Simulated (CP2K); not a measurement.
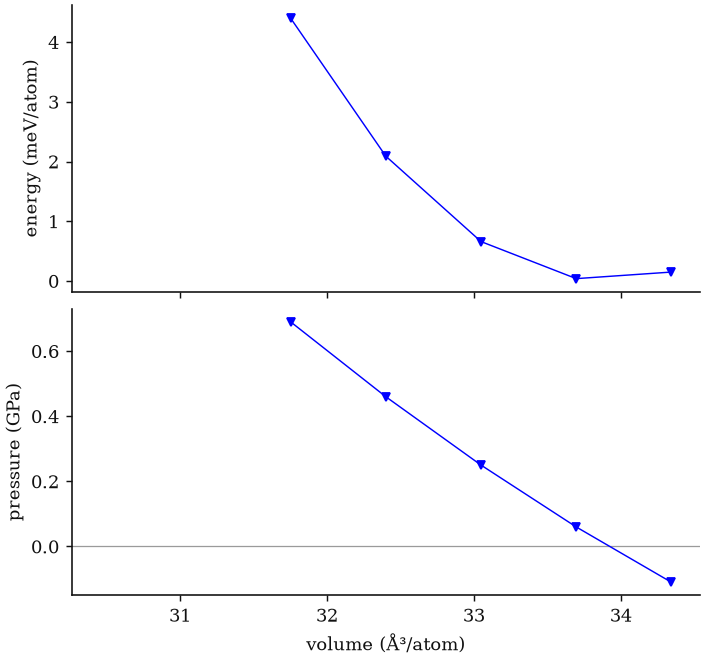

The plot gives the computed energy and pressure against volume for CsH, space group Fm-3m (No. 225).

Cell as given: a = 4.509 Å, b = 4.509 Å, c = 4.509 Å, α = 60.00°, β = 60.00°, γ = 60.00°; 2 atoms.

Method: DFT in Gaussian orbitals with a plane-wave density, no spin polarisation; energies at scaled volumes of the given cell, shape and fractions fixed, counted from the fit's minimum, third-order Birch-Murnaghan fit (CP2K 2026.2). Level: PBE.

k mesh 7×7×7; occupations Fermi–Dirac; smearing width 0.05 eV; potentials GTH PBE with UZH TZVP basis; density cutoff 7483 eV; program settings ngrids 4, basis sets Cs TZVP-MOLOPT-PBE-GTH-q9, basis sets H TZVP-MOLOPT-PBE-GTH-q1, cutoff ry 550 Ry, rel cutoff ry 60 Ry.

The points at volume 30.46 Å³/atom and 31.10 Å³/atom are left out of the plot. What values does the calculation give there?

```
volume (Å³/atom)  energy (meV/atom)  pressure (GPa)
           30.46              12.04            1.22
           31.10               7.69            0.94
```

Cost: the PBE equation of state behind this (2 atoms in its input) took 3.7 min on one thread of Arm Neoverse V2. The host was shared with other jobs.
